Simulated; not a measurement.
System: GdSn2Au2, space group I4/mmm.

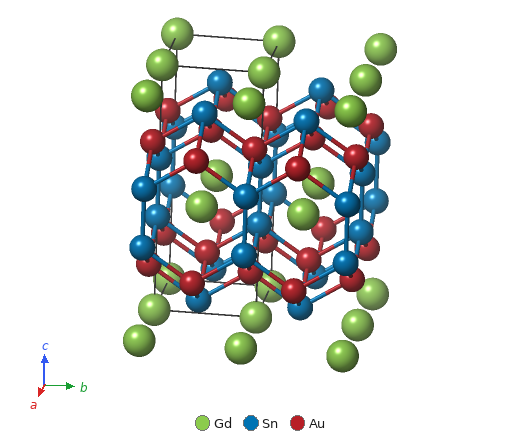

The structure (gadolinium green, tin blue, gold red). 2×2×1 conventional cells are drawn. Some periodic images of atoms are drawn too.

Symmetry: I4/mmm, No. 139, tetragonal system. The conventional cell has a = 4.598 Å, b = 4.598 Å, c = 11.508 Å, α = 90.00°, β = 90.00°, γ = 90.00°. Gd has 8 Sn at 3.53 Å and 8 Au at 3.68 Å nearest. Sn has 4 Au at 2.74 Å and 1 Sn at 2.76 Å and 4 Gd at 3.53 Å nearest. Au has 4 Sn at 2.74 Å and 4 Au at 3.25 Å and 4 Gd at 3.68 Å nearest. Relaxed from a cell built as: invented: CeGe2Au2 (I4/mmm) with Gd for Ce, Sn for Ge. Farther neighbours are not listed.

```
Gd Sn Au
1.0
    -2.29918    2.29918    5.75421
     2.29918   -2.29918    5.75421
     2.29918    2.29918   -5.75421
Gd Sn Au
1 2 2
Direct
  0.00000 0.00000 0.00000
  0.62005 0.62005 0.00000
  0.37995 0.37995 0.00000
  0.75000 0.25000 0.50000
  0.25000 0.75000 0.50000
```

Computed with an electronic-structure code: PBE with U = 4.8 eV on Gd f; plane-wave spin-polarised DFT, collinear, default PAW files, self-consistent single point. Run with cutoff 420 eV, 12×12×12 k-mesh, Fermi-Dirac occupations, smearing width 0.1 eV, search for lower states off, initial order ferro +, supercell matrix ([1, 0, 0], [0, 1, 0], [0, 0, 1]), start orbitals atoms, starting moments 7 0 0 0 0 μB. The run is spin-polarised. Functional: PBE with U = 4.8 eV on Gd f. The program's own search for lower states was off in the run that this rests on. The 4f shell is half filled, so it carries no orbital moment to first order.

Question: Give the site moment at this level of theory.

By Hund's rule a half-filled 4f shell holds seven parallel spins, so Gd carries about 7 μB. The site moments add up to 7.09 μB, near the cell's 7.14 μB; the rest lies between the atoms. Symmetry leaves 3 kinds of site among the 5 atoms, and equivalent atoms carry values of equal size. Of the site moment by atom, the largest in size is 7.16 μB, on Gd1.

Site moment by atom:

```
atom  site moment (μB)
 Gd1              7.16
 Sn2             -0.02
 Sn3             -0.02
 Au4             -0.02
 Au5             -0.02
```

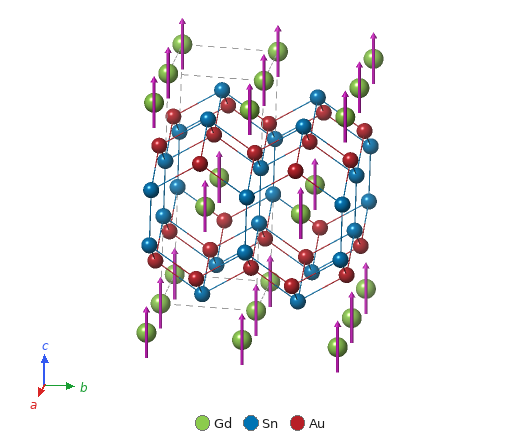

Site moment as arrows, the longest 7.16 μB. Up and down stand for the sign. Arrows give size and sign along the axis of quantisation, drawn up and down the page. 2×2×1 conventional cells are drawn.

Cost of the run (SCF, PBE+U, spin-polarised, GdSn2Au2, 5 atoms, k-mesh 12×12×12, cutoff 420 eV): 1.7 min of wall time on 2 threads of Arm Neoverse V2, shared host.

[Logs and program files are shortened in this print: banners, set-up blocks, solver, clock and traceback lines can be left out without a mark of their own.]

[Logs are printed without paths, hosts, clocks, repeated set-up lines and the standing remarks that a program may print on its own settings, such as how far it seeks lower states.]

[Hosts, paths, dates, database ids (printed as entryN), source tags and the programs' standing remarks are cut or masked in the printed files.]

[Where a cell is said to come from a database of computed structures, the database is the Materials Project.]
